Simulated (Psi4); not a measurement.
**O3 (ozone) at HF/cc-pVDZ-DK (density fitting)**

Wanted: a geometry optimisation of O3 (ozone). Input form: a Python script.

The results are computed with Psi4 1.11.

10 further runs of the same task are left out: 1 that didn't finish, 9 set aside as unsound or not needed.

**Measured values to compare with.**

NIST CCCBDB quotes, for the gas: dipole moment 0.53 D.

The results are compared with them further down.

## (1) The molecule

O3: 3 atoms, total charge 0, spin state singlet. As SMILES, `O=[O+][O-]`. All atoms were displaced at random from a relaxed shape. The run starts from this shape.

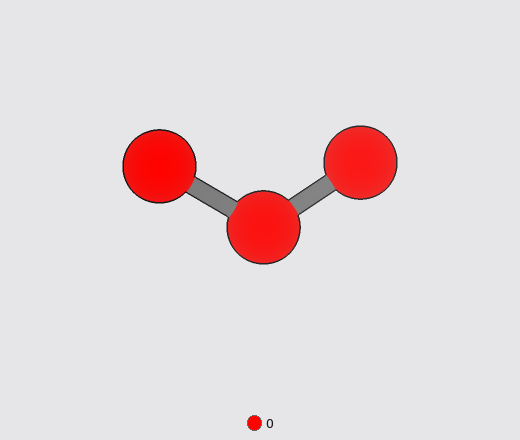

Viewed from a chosen angle; oxygen red.

## (2) A geometry optimisation at HF/cc-pVDZ-DK (density fitting)

Contents of run.py:

```python
import psi4

psi4.set_memory(1600000000)
psi4.set_num_threads(1)
psi4.core.set_output_file('o3.out', False)

m = psi4.geometry("""
0 1
O      0.855413    -0.548584     0.463215
O     -0.207217    -0.352459    -0.124319
O     -0.580444     0.874334    -0.228031
no_reorient
no_com
""")

psi4.set_options({
    'basis': 'cc-pVDZ-DK',
    'geom_maxiter': 50,
})

E, wfn = psi4.optimize("hf", return_wfn=True)
print(f'hf energy: {E:.10f} Eh')
m.save_xyz_file('final.xyz', False)
for k, v in sorted(psi4.core.scalar_variables().items()):
    print(f'{k:45s} {v:18.10f}')
```

Launch:

```
$ python run.py
```

o3.out:

```text
gradient() will perform analytic gradient computation.

   => Loading Basis Set <=

    Name: CC-PVDZ-DK
    Role: ORBITAL
    Keyword: BASIS

         ---------------------------------------------------------
                                   SCF
                              RHF Reference
                        1 Threads,   1525 MiB Core
         ---------------------------------------------------------

  ==> Geometry <==

    Molecular point group: c1
    Full point group: C1

    Geometry (in Angstrom), charge = 0, multiplicity = 1:

       Center              X                  Y                   Z               Mass
    ------------   -----------------  -----------------  -----------------  -----------------
         O            0.855413000000    -0.548584000000     0.463215000000    15.994914619570
         O           -0.207217000000    -0.352459000000    -0.124319000000    15.994914619570
         O           -0.580444000000     0.874334000000    -0.228031000000    15.994914619570

  Running in c1 symmetry.

  Rotational constants: A =      3.54819  B =      0.46072  C =      0.40821 [cm^-1]
  Rotational constants: A = 106372.05128  B =  13812.01018  C =  12237.81956 [MHz]
  Nuclear repulsion =   69.712700045144317

  Charge       = 0
  Multiplicity = 1
  Electrons    = 24
  Nalpha       = 12
  Nbeta        = 12

  ==> Algorithm <==

  SCF Algorithm Type is DF.
  DIIS enabled.
  MOM disabled.
  Fractional occupation disabled.
  Guess Type is SAD.
  Energy threshold   = 1.00e-08
  Density threshold  = 1.00e-08
  Integral threshold = 1.00e-12

  ==> Primary Basis <==

  Basis Set: CC-PVDZ-DK
    Blend: CC-PVDZ-DK
    Number of shells: 18
    Number of basis functions: 42
    Number of Cartesian functions: 45
    Spherical Harmonics?: true
    Max angular momentum: 2

   => Loading Basis Set <=

    Name: (CC-PVDZ-DK AUX)
    Role: JKFIT
    Keyword: DF_BASIS_SCF

  ==> Integral Setup <==

  DFHelper Memory: AOs need 0.004 GiB; user supplied 1.118 GiB.
  SCF_SUBTYPE=INCORE selected. In-core MEM_DF algorithm will be used.
  Using in-core AOs.

  ==> MemDFJK: Density-Fitted J/K Matrices <==

    J tasked:                   Yes
    K tasked:                   Yes
    wK tasked:                   No
    Memory [MiB]:              1144
    Algorithm:                 Core
    Schwarz Cutoff:           1E-12
    Mask sparsity (%):       0.0000
    Fitting Condition:        1E-10

   => Auxiliary Basis Set <=

  Basis Set: (CC-PVDZ-DK AUX)
    Blend: DEF2-UNIVERSAL-JKFIT
    Number of shells: 75
    Number of basis functions: 231
    Number of Cartesian functions: 279
    Spherical Harmonics?: true
    Max angular momentum: 4

  Minimum eigenvalue in the overlap matrix is 1.6396668901E-02.
  Reciprocal condition number of the overlap matrix is 5.0958887097E-03.
    Using symmetric orthogonalization.

  ==> Pre-Iterations <==

  SCF Guess: Superposition of Atomic Densities via on-the-fly atomic UHF (no occupation information).

   -------------------------
    Irrep   Nso     Nmo
   -------------------------
     A         42      42
   -------------------------
    Total      42      42
   -------------------------

  ==> Iterations <==

                           Total Energy        Delta E     RMS |[F,P]|

   @DF-RHF iter SAD:  -223.56574106976865   -2.23566e+02   0.00000e+00
   @DF-RHF iter   1:  -224.07955869023135   -5.13818e-01   1.63217e-02 ADIIS/DIIS
   @DF-RHF iter   2:  -224.11909983091462   -3.95411e-02   1.52708e-02 ADIIS/DIIS
   @DF-RHF iter   3:  -224.25306771684100   -1.33968e-01   1.52721e-03 ADIIS/DIIS
   @DF-RHF iter   4:  -224.25477962993511   -1.71191e-03   9.28157e-04 ADIIS/DIIS
   @DF-RHF iter   5:  -224.25555549657238   -7.75867e-04   4.10480e-04 ADIIS/DIIS
   @DF-RHF iter   6:  -224.25579942836092   -2.43932e-04   1.54585e-04 ADIIS/DIIS
   @DF-RHF iter   7:  -224.25587985484515   -8.04265e-05   9.72028e-05 DIIS
   @DF-RHF iter   8:  -224.25591467942056   -3.48246e-05   4.42704e-05 DIIS
   @DF-RHF iter   9:  -224.25592194383998   -7.26442e-06   1.84837e-05 DIIS
   @DF-RHF iter  10:  -224.25592324357669   -1.29974e-06   7.16717e-06 DIIS
   @DF-RHF iter  11:  -224.25592341517336   -1.71597e-07   9.02158e-07 DIIS
   @DF-RHF iter  12:  -224.25592341762092   -2.44756e-09   1.60563e-07 DIIS
   @DF-RHF iter  13:  -224.25592341768530   -6.43752e-11   5.97151e-08 DIIS
   @DF-RHF iter  14:  -224.25592341769772   -1.24203e-11   2.05154e-08 DIIS
   @DF-RHF iter  15:  -224.25592341769820   -4.83169e-13   9.75218e-09 DIIS
  Energy and wave function converged.

  ==> Post-Iterations <==

    Orbital Energies [Eh]
    ---------------------

    Doubly Occupied:

       1A    -20.903206     2A    -20.712383     3A    -20.675570
       4A     -1.777268     5A     -1.438530     6A     -1.088305
       7A     -0.838132     8A     -0.799799     9A     -0.790969
      10A     -0.556932    11A     -0.542300    12A     -0.481057

    Virtual:

      13A     -0.032440    14A      0.322401    15A      0.420587
      16A      0.998042    17A      1.065112    18A      1.070348
      19A      1.078259    20A      1.150743    21A      1.199396
[... 6 lines of this table left out ...]
      40A      3.694806    41A      4.137800    42A      4.204831

    Final Occupation by Irrep:
              A
    DOCC [    12 ]
    NA   [    12 ]
    NB   [    12 ]

  @DF-RHF Final Energy:  -224.25592341769820

   => Energetics <=

    Nuclear Repulsion Energy =             69.7127000451443166
    One-Electron Energy =                -446.7283480949027421
    Two-Electron Energy =                 152.7597246320601982
    Total Energy =                       -224.2559234176981988

Computation Completed

[... 108 lines left out ...]
	                                 ==> Convergence Check <==
[... 104 lines left out ...]
                           Total Energy        Delta E     RMS |[F,P]|
[... 4 lines left out ...]
   @DF-RHF iter   3:  -224.26596943336031   -3.79763e-04   2.08749e-04 ADIIS/DIIS
[... 3 lines left out ...]
   @DF-RHF iter   7:  -224.26606766470073   -4.42095e-06   1.44035e-05 DIIS
[... 3 lines left out ...]
   @DF-RHF iter  11:  -224.26606830826154   -2.70688e-10   1.04534e-07 DIIS
[... 6 lines left out ...]
    Final Occupation by Irrep:
[... 11 lines left out ...]
    Two-Electron Energy =                 155.2080518997505578
[... 17 lines left out ...]
 Dipole Z            :         -1.7667107            1.6760359           -0.0906748
[... 82 lines left out ...]
	  Convergence Criteria     1.00e-06 *    3.00e-04 *             o    1.20e-03 *             o
[... 68 lines left out ...]
   @DF-RHF iter   2:  -224.26644862402759   -1.23111e-04   4.83678e-04 ADIIS/DIIS
[... 3 lines left out ...]
   @DF-RHF iter   6:  -224.26664973517157   -5.46326e-06   1.82311e-05 DIIS
[... 3 lines left out ...]
   @DF-RHF iter  10:  -224.26665094983619   -1.31308e-10   8.17672e-08 DIIS
[... 6 lines left out ...]
    Final Occupation by Irrep:
[... 11 lines left out ...]
    Two-Electron Energy =                 156.1748813654902790
[... 17 lines left out ...]
 Dipole Z            :         -1.7989986            1.6760359           -0.1229627
[... 82 lines left out ...]
	  Convergence Criteria     1.00e-06 *    3.00e-04 *             o    1.20e-03 *             o
[... 68 lines left out ...]
   @DF-RHF iter   2:  -224.26670293141004   -6.67908e-05   2.35447e-04 ADIIS/DIIS
[... 3 lines left out ...]
   @DF-RHF iter   6:  -224.26674757324378   -7.93577e-08   1.99880e-06 DIIS
[... 3 lines left out ...]
   @DF-RHF iter  10:  -224.26674758995068   -1.17012e-10   2.14941e-08 DIIS
[... 11 lines left out ...]
  @DF-RHF Final Energy:  -224.26674758995159
[... 6 lines left out ...]
    Total Energy =                       -224.2667475899515921
[... 90 lines left out ...]
	                                 ==> Convergence Check <==
[... 73 lines left out ...]
                           Total Energy        Delta E     RMS |[F,P]|
[... 4 lines left out ...]
   @DF-RHF iter   3:  -224.26684100922768   -1.23362e-05   4.61084e-05 DIIS
[... 3 lines left out ...]
   @DF-RHF iter   7:  -224.26684547866458   -7.79274e-08   2.40152e-06 DIIS
[... 3 lines left out ...]
   @DF-RHF iter  11:  -224.26684549749922   -3.97904e-13   7.15211e-09 DIIS
[... 14 lines left out ...]
    Nuclear Repulsion Energy =             73.0462284340449060
[... 17 lines left out ...]
 Dipole X            :         -1.2103764            1.0242618           -0.1861146
[... 77 lines left out ...]
	Measures of convergence in internal coordinates in au.
[... 73 lines left out ...]
   @DF-RHF iter   0:  -224.26481661908551   -2.24265e+02   2.12307e-04
[... 3 lines left out ...]
   @DF-RHF iter   4:  -224.26684720916140   -1.35065e-07   5.12228e-06 DIIS
[... 3 lines left out ...]
   @DF-RHF iter   8:  -224.26684731821791   -1.21020e-10   7.33282e-08 DIIS
[... 6 lines left out ...]
    Final Occupation by Irrep:
[... 11 lines left out ...]
    Two-Electron Energy =                 155.7538142208075271
[... 17 lines left out ...]
 Dipole Z            :         -1.8014263            1.6760359           -0.1253904
[... 82 lines left out ...]
	  Convergence Criteria     1.00e-06 *    3.00e-04 *             o    1.20e-03 *             o
[... 58 lines left out ...]
  Minimum eigenvalue in the overlap matrix is 1.3562773693E-02.
  Reciprocal condition number of the overlap matrix is 4.0745989757E-03.
    Using symmetric orthogonalization.

  ==> Iterations <==

                           Total Energy        Delta E     RMS |[F,P]|

   @DF-RHF iter   0:  -224.26760934430800   -2.24268e+02   8.59935e-05
   @DF-RHF iter   1:  -224.26684767477946    7.61670e-04   2.00153e-05 DIIS
   @DF-RHF iter   2:  -224.26684776944867   -9.46692e-08   1.54937e-05 DIIS
   @DF-RHF iter   3:  -224.26684794528387   -1.75835e-07   4.64193e-06 DIIS
   @DF-RHF iter   4:  -224.26684796907782   -2.37939e-08   2.17063e-06 DIIS
   @DF-RHF iter   5:  -224.26684798138166   -1.23038e-08   1.62754e-06 DIIS
   @DF-RHF iter   6:  -224.26684798733578   -5.95412e-09   5.51036e-07 DIIS
   @DF-RHF iter   7:  -224.26684798842069   -1.08491e-09   8.34160e-08 DIIS
   @DF-RHF iter   8:  -224.26684798843792   -1.72236e-11   2.70582e-08 DIIS
   @DF-RHF iter   9:  -224.26684798843925   -1.33582e-12   1.02077e-08 DIIS
   @DF-RHF iter  10:  -224.26684798843911    1.42109e-13   2.73366e-09 DIIS
  Energy and wave function converged.

  ==> Post-Iterations <==

    Orbital Energies [Eh]
    ---------------------

    Doubly Occupied:

       1A    -20.908223     2A    -20.680283     3A    -20.680162
       4A     -1.839879     5A     -1.489194     6A     -1.067288
       7A     -0.863913     8A     -0.830492     9A     -0.815194
      10A     -0.556434    11A     -0.531412    12A     -0.487484

    Virtual:

      13A      0.000298    14A      0.403173    15A      0.500304
      16A      0.992529    17A      1.060400    18A      1.073974
      19A      1.082572    20A      1.146397    21A      1.182317
[... 6 lines of this table left out ...]
      40A      3.753037    41A      4.213275    42A      4.235603

    Final Occupation by Irrep:
              A
    DOCC [    12 ]
    NA   [    12 ]
    NB   [    12 ]

  @DF-RHF Final Energy:  -224.26684798843911

   => Energetics <=

    Nuclear Repulsion Energy =             73.0082816319632570
    One-Electron Energy =                -453.0503447962986456
    Two-Electron Energy =                 155.7752151758962782
    Total Energy =                       -224.2668479884391104

Computation Completed

Properties will be evaluated at   0.000000,   0.000000,   0.000000 [a0]

Properties computed using the SCF density matrix

 Multipole Moments:

 ------------------------------------------------------------------------------------
     Multipole            Electronic (a.u.)      Nuclear  (a.u.)        Total (a.u.)
 ------------------------------------------------------------------------------------

 L = 1.  Multiply by 2.5417464519 to convert [e a0] to [Debye]
 Dipole X            :         -1.2076061            1.0242618           -0.1833443
 Dipole Y            :          0.1553956           -0.4037816           -0.2483860
 Dipole Z            :         -1.8024269            1.6760359           -0.1263910
 Magnitude           :                                                    0.3335947

 ------------------------------------------------------------------------------------

	total time  =          1 seconds =       0.02 minutes

         ------------------------------------------------------------
                                   SCF GRAD
         ------------------------------------------------------------

  ==> Geometry <==

    Molecular point group: c1
    Full point group: C1

    Geometry (in Angstrom), charge = 0, multiplicity = 1:

       Center              X                  Y                   Z               Mass
    ------------   -----------------  -----------------  -----------------  -----------------
         O            0.829901457734    -0.540915117233     0.449371957106    15.994914619570
         O           -0.199584005778    -0.310669764729    -0.116269218372    15.994914619570
         O           -0.562565451956     0.824875881962    -0.222237738734    15.994914619570

  Nuclear repulsion =   73.008281631963257

   => Auxiliary Basis Set <=

  Basis Set: (CC-PVDZ-DK AUX)
    Blend: DEF2-UNIVERSAL-JKFIT
    Number of shells: 75
    Number of basis functions: 231
    Number of Cartesian functions: 279
    Spherical Harmonics?: true
    Max angular momentum: 4

  -Total Gradient:
     Atom            X                  Y                   Z
    ------   -----------------  -----------------  -----------------
       1       -0.000003956107     0.000001315670    -0.000002135422
       2       -0.000039635715     0.000133848314    -0.000010697857
       3        0.000043591820    -0.000135163984     0.000012833279

	total time  =          0 seconds =       0.00 minutes

    			-----------------------------------------

    			 OPTKING 3.0: for geometry optimizations

    			        with contributions from

    			-----------------------------------------

	                            ===> Fragment 1 <==

	 Z (Atomic Numbers)          Masses                          Geom
	       8.000000            15.994915          1.56828647 -1.02218143  0.84918993
	       8.000000            15.994915         -0.37715911 -0.58708077 -0.21971698
	       8.000000            15.994915         -1.06309463  1.55878950 -0.41996846

	 - Coordinate -           - BOHR/RAD -       - ANG/DEG -
	 R(1,2)           =         2.261998           1.196998
	 R(2,3)           =         2.261718           1.196850
	 B(1,2,3)         =         2.077363         119.024125

	        --- Internal Coordinate Step in ANG or DEG, aJ/ANG or AJ/DEG ---
	-------------------------------------------------------------------------------
	           Coordinate      Previous         Force          Change          New
	           ----------      --------        ------          ------        ------
	               R(1,2)       1.19700        0.00004       -0.00003       1.19697
	               R(2,3)       1.19685        0.00117        0.00012       1.19697
	             B(1,2,3)     119.02413        0.00000       -0.00090     119.02323
	-------------------------------------------------------------------------------

	                                 ==> Convergence Check <==

	Measures of convergence in internal coordinates in au.

	Criteria marked as inactive (o), active & met (*), and active & unmet ( ).

	----------------------------------------------------------------------------------------------
	   Step    Total Energy     Delta E     Max Force     RMS Force      Max Disp      RMS Disp
	----------------------------------------------------------------------------------------------
	  Convergence Criteria     1.00e-06 *    3.00e-04 *             o    1.20e-03 *             o
	----------------------------------------------------------------------------------------------
	     7    -224.26684799   -6.70e-07 *    1.43e-04 *    8.24e-05 o    2.19e-04 *    1.31e-04 o  ~
	----------------------------------------------------------------------------------------------

Next Geometry in Ang
	Fragment 1 (Ang)

	    O   0.8299034948  -0.5409234575   0.4493723774
	    O  -0.1995607570  -0.3107181660  -0.1162602743
	    O  -0.5625907379   0.8249326235  -0.2222471031

    Final optimized geometry and variables:
    Molecular point group: c1
    Full point group: C1

    Geometry (in Angstrom), charge = 0, multiplicity = 1:

    O            0.829901457734    -0.540915117233     0.449371957106
    O           -0.199584005778    -0.310669764729    -0.116269218372
    O           -0.562565451956     0.824875881962    -0.222237738734

[set-up sections that repeat, and orbital energies of the middle runs, are left out above]
```

Standard output:

```text
Some dependencies such as QCElemental have not yet finished migration to pydantic v2. If issues are encountered please downgrade pydantic or upgrade QCElemental as appropriate
Optimizer: Optimization complete!
hf energy: -224.2668479884 Eh
CURRENT ENERGY                                   -224.2668479884
CURRENT REFERENCE ENERGY                         -224.2668479884
DD SOLVATION ENERGY                                 0.0000000000
HF KINETIC ENERGY                                 225.6972739666
HF POTENTIAL ENERGY                              -449.9641219550
HF TOTAL ENERGY                                  -224.2668479884
HF VIRIAL RATIO                                     1.9936621920
NUCLEAR REPULSION ENERGY                           73.0082816320
ONE-ELECTRON ENERGY                              -453.0503447963
OPTIMIZATION ITERATIONS                             7.0000000000
PCM POLARIZATION ENERGY                             0.0000000000
PE ENERGY                                           0.0000000000
SCF ITERATION ENERGY                             -224.2668479884
SCF ITERATIONS                                     10.0000000000
SCF TOTAL ENERGY                                 -224.2668479884
TWO-ELECTRON ENERGY                               155.7752151759
```

It took 5.4 s on 1 thread of AMD EPYC 7B13 (Zen 3), shared host; peak memory 0.22 GiB.

Step by step:

| step | energy from the first frame kept (eV) | largest force (eV/Å) |
| --- | --- | --- |
| 0 | 0.0000 | 4.7372 |
| 1 | -0.2761 | 1.5032 |
| 2 | -0.2919 | 0.8013 |
| 3 | -0.2945 | 0.3535 |
| 4 | -0.2972 | 0.0960 |
| 5 | -0.2973 | 0.0501 |
| 6 | -0.2973 | 0.0073 |

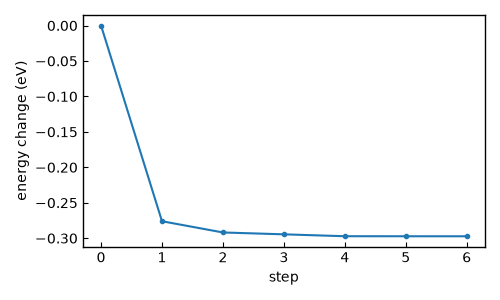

Energy along the run.

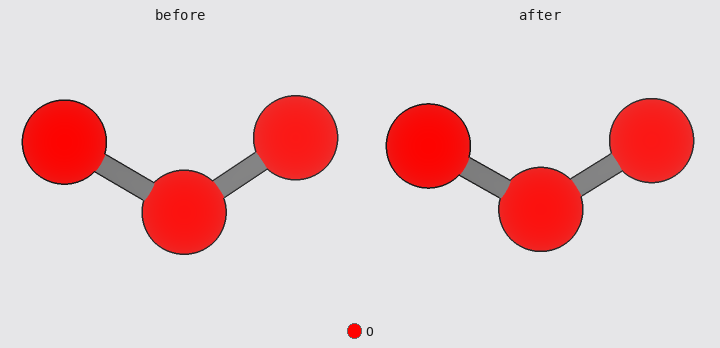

Before and after, at one scale.

After the run. Bond lengths: O1–O2 1.197 Å, O2–O3 1.197 Å. Angles: O1–O2–O3 119.0°.

## (3) What came out

Level: HF/cc-pVDZ-DK (density fitting).

| quantity | value |
| --- | --- |
| total energy at the end | -224.26685 Eh |
| dipole moment | 0.85 D |
| HOMO energy | -13.27 eV |
| LUMO energy | 0.01 eV |
| HOMO–LUMO gap | 13.27 eV |

In words: At the final geometry: Bond lengths: O1–O2 1.197 Å, O2–O3 1.197 Å. Angles: O1–O2–O3 119.0°. The optimisation took 7 steps and changed the energy by -0.297 eV. The basis was made for a relativistic Hamiltonian, but the run is non-relativistic. The measured dipole moment is 0.53 D (NIST CCCBDB); the computed value is 0.32 D (60 %) too high.
